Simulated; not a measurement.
# V_P-Be_B in BP (F-43m), charge +2, part 2 of 2

Aim: the structure, spin and electronic states of V_P-Be_B in BP (F-43m) with charge +2. The model is a cell of 54 host atoms with 1 site emptied and Be put on another atom's site.

Plane-wave PAW DFT, r2SCAN; relaxation and single points of a defect supercell at fixed charge in a uniform background.

So far: Starting point; Relaxation, r2SCAN.

### 2. Relaxation, r2SCAN (continued)

Level of this step: plane-wave PAW DFT, r2SCAN; relaxation of all atoms of a defect supercell at fixed charge in a uniform background; PAW set soft_1.

The steps of the relaxation:

```csv
step,energy less that of the first step (eV),largest force component (eV/Å)
1,0.0000,2.2464
2,-1.6132,0.8843
3,-2.0382,0.1319
4,-2.0383,0.1302
5,-2.0484,0.0076
6,-2.0484,0.0076
```

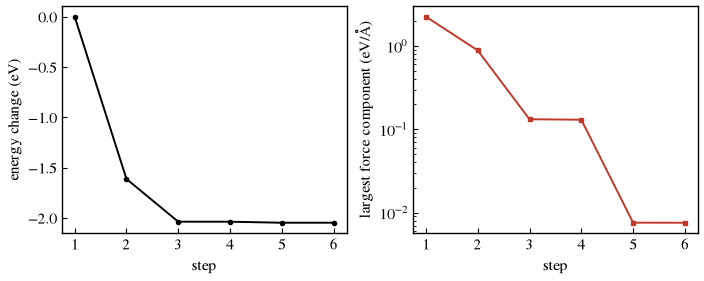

Energy and largest force along the relaxation.

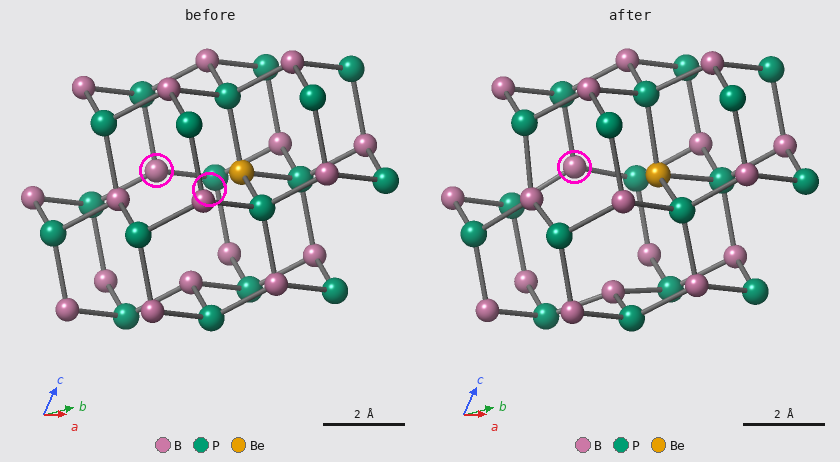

Before and after: the atoms that start within 5 Å of the centre. B16, which moves most, is ringed if it is among them. A ring with no atom in it marks the empty centre.

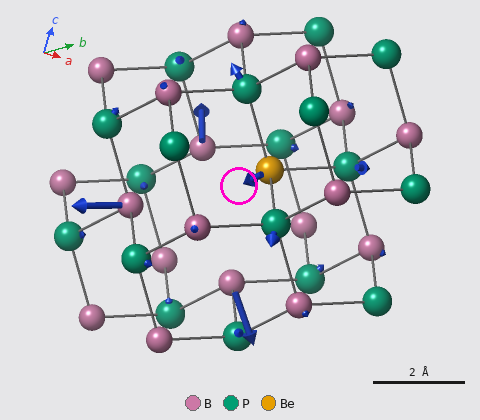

Displacements in the relaxation from the typed sites near the centre, exaggerated, the mean shift taken out; the longest in the cell stands for 0.23 Å. A ring marks the centre wherever it is empty.

The atoms that moved most (Å, from the sites as typed, ahead of the random displacement, the mean shift of all atoms taken out):

```csv
atom,dx,dy,dz,length
B16,0.145,-0.124,-0.124,0.228
B28,-0.124,0.145,-0.124,0.227
B32,-0.124,-0.124,0.144,0.227
Be34,-0.062,-0.062,-0.061,0.107
P27,-0.059,0.031,0.031,0.073
P15,0.031,-0.058,0.031,0.073
P11,0.030,0.031,-0.059,0.073
P51,0.007,0.003,0.029,0.030
```

The largest force component ends at 0.0076 eV/Å, within the tolerance of 0.02 eV/Å. The energy fell by 2.05 eV, counted from the randomly displaced start.

The atoms nearest to the centre after the run:

```csv
atom,distance (Å)
Be34,0.871
P15,2.517
P11,2.528
P27,2.530
B16,2.677
B32,2.677
B28,2.688
P51,3.344
P13,3.345
P47,3.352
P25,3.353
P6,3.361
P21,3.361
B5,3.366
B20,3.367
B12,3.374
```

### 3. Single point

This run also reports how far each state near the gap is spread, and the spin density at the nuclei.

Input file qp2_M2.point/input.yaml:

```yaml
crystal:
  checkpoint: "../qp2_M2.relax.run"
  host: checkpoint
total_charge: 2
basis:
  ecutwfc: 500
  xc_grid: 2
hamiltonian:
  xc: r2scan
  pseudopotentials: { kind: paw, paw: { folder: soft_1 } }
kpoints:
  mp_grid: { grid: [2, 2, 2], shift: [0.5, 0.5, 0.5] }
magnetization:
  spin_polarized: true
  initial_magnetization: 2
  spin_locking: { lock_magnetization: hard }
scf:
  occupations: { method: fixed }
  max_iter: 60
output:
  forces: true
  eigenvalues: true
  charged_corrections:
    epsilon: 9.31
    static_epsilon: 9.42
    defect_position: [0.291667, 0.625, 0.625]
  eigenstates: { localisation: true }
  populations: true
  efg: {}
  band_densities: [{ bands: [v1, v1] }, { bands: [c1, c1] }]
  write_density: true
  write_potential: true
  volumetric_format: npy
  elf: true
checkpoint:
  read: "../qp2_M2.relax.run"
  write: "../qp2_M2.point.run"
  compress: false
  write_wavefunctions: false
  write_every: 100000
```

Started as:

```sh
> dft run input.yaml --threads 4 --pin off --max-ram 7536MiB --backend cpu --events-out ev --progress --plain --runs-dir out
```

Numbers of over 12 decimals in the logs are rounded to 6 here.

The log of the run:

```text
[...]
crystal.checkpoint: the structure is that of <dir>, a `relax` run, at its step 6: its result, under r2scan at a charge of 2 e; 53 atoms read, 0 with a starting moment; crystal.structure_sha256 for this input is
[...]
Crystal: 53 atoms, lattice volume = 630.129 Å³
Basis set: ecut = 500 eV, 16049 PW (Γ), exchange–correlation on 144×144×144 points (8 copies of the dense FFT grid, shifted against one another)
Bands: 158, of which v1, the nominal top of the filled ones, is band 104 counted from 1 (103 counted from 0)
Symmetry: 1 space group operations
[...]
k-points: 4 of 8 (time reversal used)
[...]
Stability of the state it starts from, as read at its close in the collinear treatment: not read, because the mixer in use, unlike msr1, does not test its closes by its own steps (another_mixer); its run was given moments
Starting moments: Σ|m| = 2 μB on 53 of 53 sites; this step starts from the density that it was given
[...]
SCF iter   1: F=—  HF=-23939.913043 eV  |F-HF|=—  |Δ(HF+E_count)|=         —  Δρ=7.16e-7 (↑7.16e-7 ↓6.92e-7)  dr2=1.62e-8  dr2_τ=3.93e-11  dr2_m=7.49e-12  M=2.000 μB ∫|m|=2.094 μB  β_m=1.20  ethr=2.48e-11  ⟨swp⟩=3.4  Hψ=2947  notcnv=0
[...]
SCF iter   2: F=-23939.913043 eV  HF=-23939.913043 eV  |F-HF|=7.87e-9  |Δ(HF+E_count)|=   4.99e-9  Δρ=5.62e-7 (↑5.62e-7 ↓5.52e-7)  dr2=1.00e-8  dr2_τ=2.39e-11  dr2_m=9.47e-13  M=2.000 μB ∫|m|=2.094 μB  ethr=7.79e-12  ⟨swp⟩=8.2  Hψ=5565  notcnv=0
SCF 1 converged in 2 iterations: F = -23939.913043 eV  dr2 = 1.00e-8
[...]
this state was not tested for a lower state beside it, because the mixer in use, unlike msr1, does not test its closes by its own steps (another_mixer; see scf.mixing.algorithm and scf.lower_state_search)
SCF converged after 2 iterations
Magnetization: 2.0000 μB (105.0000 up, 103.0000 down)
Absolute magnetization: 2.0955 μB (∫|ρ↑−ρ↓|, with the PAW one-centre terms)
[...]
Per-site moments (μB) at R_I (Å): [(0.00731066, 0.806776), (0.020158, 0.806115), (0.00778254, 0.805366), [... 50 left out ...]
Free energy (F): -23939.913043 eV
[...]
Internal energy: -23939.913043 eV  (E = F + TS)
E sigma→0 (E₀):  -23939.913043 eV
Fermi energy:    8.429007 (↑ 8.495985, ↓ 8.142265) eV
[...]
--- Forces (eV/Å), atoms counted from 1 ---
  atom   1  B     -0.00075674     0.00138088    -0.00070282
  atom   2  P     -0.00148124    -0.00244942    -0.00041631
  [... 8 atoms left out ...]
  atom  11  P      0.00125992     0.00194310     0.00178592
  [... 1 atom left out ...]
  atom  13  P      0.00189012     0.00303284    -0.00083719
  [... 1 atom left out ...]
  atom  15  P     -0.00108646    -0.00388408     0.00355087
  atom  16  B      0.00292333     0.00075394     0.00260659
  [... 10 atoms left out ...]
  atom  27  P      0.00184842    -0.00021719     0.00175674
  atom  28  B     -0.00049614     0.00400776     0.00062929
  [... 3 atoms left out ...]
  atom  32  B      0.00041054    -0.00043202     0.00626983
  [... 1 atom left out ...]
  atom  34  Be    -0.00603606    -0.00272771    -0.00750598
  [... 12 atoms left out ...]
  atom  47  P     -0.00014092     0.00705003     0.00130658
  [... 3 atoms left out ...]
  atom  51  P     -0.00229238     0.00100720     0.00210225
  [... 2 atoms left out ...]
  max |Σ_I F_I| component: 4.59e-3 eV/Å
--- PAW observables at the nuclei: V_zz in 10²¹ V/m², potentials from the cell's mean, atoms counted from 1 ---
  [... 20 lines on atoms farther from the defect left out ...]
  atom  11  P  V_zz =    -2.826927   η = 0.0416   by run symmetry: allowed
            electrostatic potential = -1495.193488 V   contact ρ = 16084.677000 e/Å³   contact ρ_s (e/Å³): all electrons +0.098302, valence +0.081781
  [... 2 lines on atoms farther from the defect left out ...]
  atom  13  P  V_zz =    +1.580689   η = 0.4391   by run symmetry: allowed
[...]
atom  15  P  V_zz =    -2.837511   η = 0.0398   by run symmetry: allowed
[...]
atom  16  B  V_zz =    +2.875927   η = 0.0154   by run symmetry: allowed
[...]
atom  27  P  V_zz =    -2.828936   η = 0.0415   by run symmetry: allowed
[...]
atom  28  B  V_zz =    +2.873966   η = 0.0152   by run symmetry: allowed
[...]
atom  32  B  V_zz =    +2.872409   η = 0.0155   by run symmetry: allowed
[...]
atom  34  Be V_zz =    +0.994635   η = 0.0013   by run symmetry: allowed
[...]
atom  47  P  V_zz =    +1.576037   η = 0.4392   by run symmetry: allowed
[...]
atom  51  P  V_zz =    +1.579481   η = 0.4405   by run symmetry: allowed
[...]
--- Charged-cell corrections in eV (Makov–Payne, q = +2.000 e, ε = 9.310 of the electrons, 9.420 with the ions) ---
[...]
E_corr1          = +1.042146  (monopole, q²α_M/2εL)
  F Makov-Payne    = n/a  (the rows are of the electrons' constant alone; dft place-levels tells what screens the charge)
[...]
--- Band table (eV; the first three rows and the last of 8) ---
[...]
[... further k-points left out ...]
--- Löwdin populations: 53 sites ---
  site symbol       q [e]    m [muB]
     0      B      3.6074     0.0105
     1      P      4.2535     0.0351
  [... 8 atoms left out ...]
    10      P      4.7561     0.0956
  [... 1 atom left out ...]
    12      P      4.2588    -0.0032
  [... 1 atom left out ...]
    14      P      4.7563     0.0955
    15      B      3.4345     0.2130
  [... 10 atoms left out ...]
    26      P      4.7562     0.0956
    27      B      3.4347     0.2135
  [... 3 atoms left out ...]
    31      B      3.4348     0.2140
  [... 1 atom left out ...]
    33     Be      0.6112     0.0383
  [... 12 atoms left out ...]
    46      P      4.2588    -0.0031
  [... 3 atoms left out ...]
    50      P      4.2587    -0.0031
  [... 2 atoms left out ...]
  spilling = 0.009883 (of n_electrons = 208.000000)
--- Band densities, each state counted as filled ---
  window                                       electrons  max residual (eV)  cut levels
  bands: [v1, v1]                    1.000000 + 1.000000             1.3e-5           1
  bands: [c1, c1]                    1.000000 + 1.000000             4.9e-5           1
```

It took 62 s on 4 threads of Arm Neoverse V1, shared host; peak memory 2.9 GiB.

States next to the filling edge at the first k-point, on the run's own zero (eigenstates.tsv). The participation number counts the atoms that a state is spread over, of 53; bands count from 0.

```csv
spin,band,energy (eV),occupation,participation,largest share on,share
down,97,7.383,1.00,41.2,B22,0.05
down,98,7.383,1.00,41.1,B52,0.04
down,99,7.657,1.00,46.2,B9,0.03
down,100,7.916,1.00,35.2,P15,0.08
down,101,7.916,1.00,35.2,P11,0.07
down,102,8.142,1.00,12.1,B16,0.15
down,103,8.679,0.00,29.3,P15,0.08
down,104,8.680,0.00,29.3,P11,0.07
down,105,10.644,0.00,15.2,B16,0.20
down,106,10.645,0.00,15.3,B32,0.21
down,107,10.899,0.00,51.3,P4,0.03
up,99,7.466,1.00,18.0,B28,0.12
up,100,7.709,1.00,47.2,Be34,0.04
up,101,7.795,1.00,36.0,Be34,0.06
up,102,7.795,1.00,36.0,P11,0.07
up,103,8.495,1.00,34.8,P15,0.06
up,104,8.496,1.00,34.8,P27,0.06
up,105,10.250,0.00,8.4,B32,0.27
up,106,10.251,0.00,8.4,B16,0.30
up,107,10.840,0.00,51.2,P4,0.03
up,108,10.870,0.00,48.6,B16,0.04
up,109,10.870,0.00,48.6,P35,0.03
```

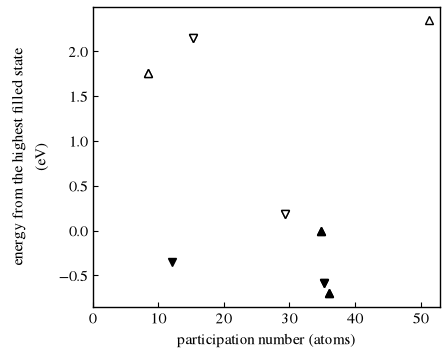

States next to the filling edge at the first k-point: energy against spread. Filled marks are occupied, open marks empty; triangles up and down are the spins.

Under r2SCAN at the first k-point of a 2×2×2 shifted mesh, the highest filled state is spin up, spread over 35 of 53 atoms, and the lowest empty one, 0.18 eV above it, is spin down, spread over 29 of 53 atoms.

Valence electrons by atom (Löwdin), nearest atoms first, with the excess over far atoms of the same element, which can also hold differences between inequivalent host sites (the log counts sites from 0):

```csv
atom,distance from the centre (Å),electrons,excess
Be34,0.87,0.611,-
P15,2.52,4.756,0.494
P11,2.53,4.756,0.494
P27,2.53,4.756,0.494
B16,2.68,3.434,-0.166
B32,2.68,3.435,-0.165
B28,2.69,3.435,-0.165
P51,3.34,4.259,-0.004
```

The largest moments in the atoms' spheres: Be34 0.08, B32 0.07, B28 0.07, B16 0.07, P11 0.03, P27 0.03 μB.

Isotropic hyperfine couplings from the contact spin densities (Fermi contact term with core polarisation, no dipolar part), the largest:

```csv
atom,isotope,distance from the centre (Å),contact spin density (e/Å³),A (MHz)
B32,11B,2.68,0.184,19.6
B28,11B,2.69,0.184,19.5
B16,11B,2.68,0.184,19.5
P11,31P,2.53,0.0983,13.2
P15,31P,2.52,0.0983,13.2
P27,31P,2.53,0.0983,13.2
B18,11B,5.17,0.0382,4.1
B48,11B,5.17,0.0382,4.1
B40,11B,5.17,0.0382,4.1
P19,31P,5.17,0.0277,3.7
```

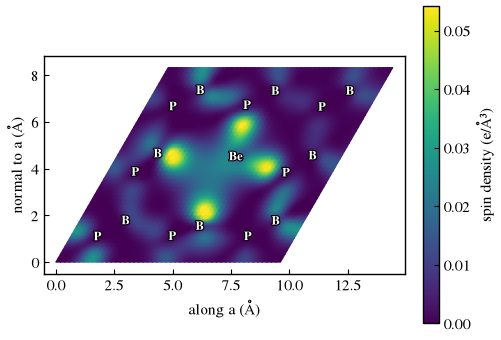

Spin density in the ac plane at fractional y = 0.625, through the centre, with atoms of P and B and Be within 0.45 Å of it.

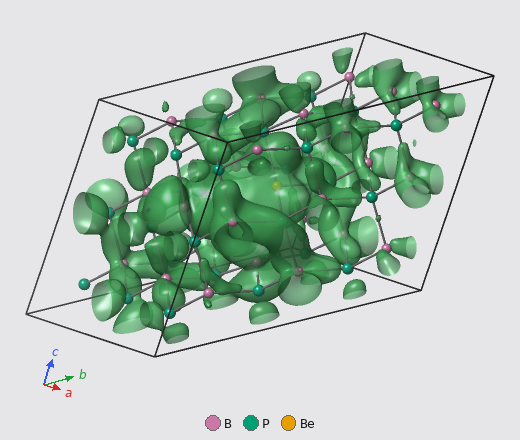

Surface of spin density = 0.0056 e/Å³, which holds about 70 % of the integral of its size.

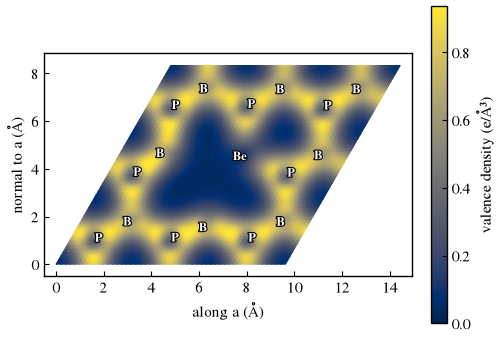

Valence density in the ac plane at fractional y = 0.625, through the centre, with atoms of P and B and Be within 0.45 Å of it. It is the smooth field of the valence electrons, not physical close to the nuclei.

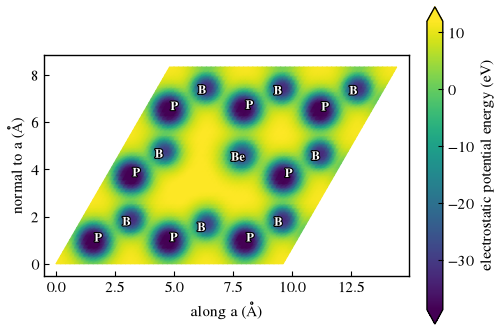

Electrostatic potential energy in the ac plane at fractional y = 0.625, through the centre, with atoms of P and B and Be within 0.45 Å of it. With pseudopotentials it is smooth inside the atoms' cores, unlike the true potential.

### 4. Summary of results

```
charge                                                                 : +2
total moment                                                           : 2.00 μB, locked in the input
energy over the lowest state of this charge, uncorrected               : 0.17 eV
energy gained in the first finished relaxation of this state as set up : 2.05 eV, from the randomly displaced start
largest displacement from the ideal sites                              : 0.23 Å
atoms nearest to the centre                                            : Be 0.87, P 2.52, P 2.53, P 2.53, B 2.68, B 2.68, B 2.69 Å
highest filled state at the first k-point                              : spin up, spread over 35 of 53 atoms
lowest empty state at the first k-point                                : 0.18 eV above it, spin down, spread over 29 of 53 atoms
largest contact hyperfine coupling                                     : 19.6 MHz (11B, B32)
```

**Reading.** At charge +2 the cell relaxes by 2.05 eV from its start (a figure that depends in part on that start) in its first finished relaxation; after the last one (r2SCAN) atoms stand up to 0.23 Å from the ideal sites; at the first k-point the highest filled state is spread over 35 of 53 atoms and the lowest empty one lies 0.18 eV above it. Another run of this charge, with another spin or start, lies 0.17 eV lower under r2SCAN at a 2×2×2 shifted mesh, a margin that sampling or further relaxation can turn. The energy fell by 2.048 eV from the randomly displaced start; against the sites as typed, B16 ends farthest off, by 0.23 Å, once the mean shift is taken out. Keep in mind: r2SCAN makes the gap too small and tends to spread out bound carriers.

[Logs are printed without paths, hosts, clocks, repeated set-up lines and the standing remarks that a program may print on its own settings, such as how far it seeks lower states.]

[Hosts, paths, dates, database ids (printed as entryN), source tags and the programs' standing remarks are cut or masked in the printed files.]

[A defect's name tells the site on which it was built; relaxed atoms can leave that site.]

[For some hosts the program warned that the k-mesh of the response run may be too coarse for force constants and the static dielectric constant; such warnings are not shown here.]
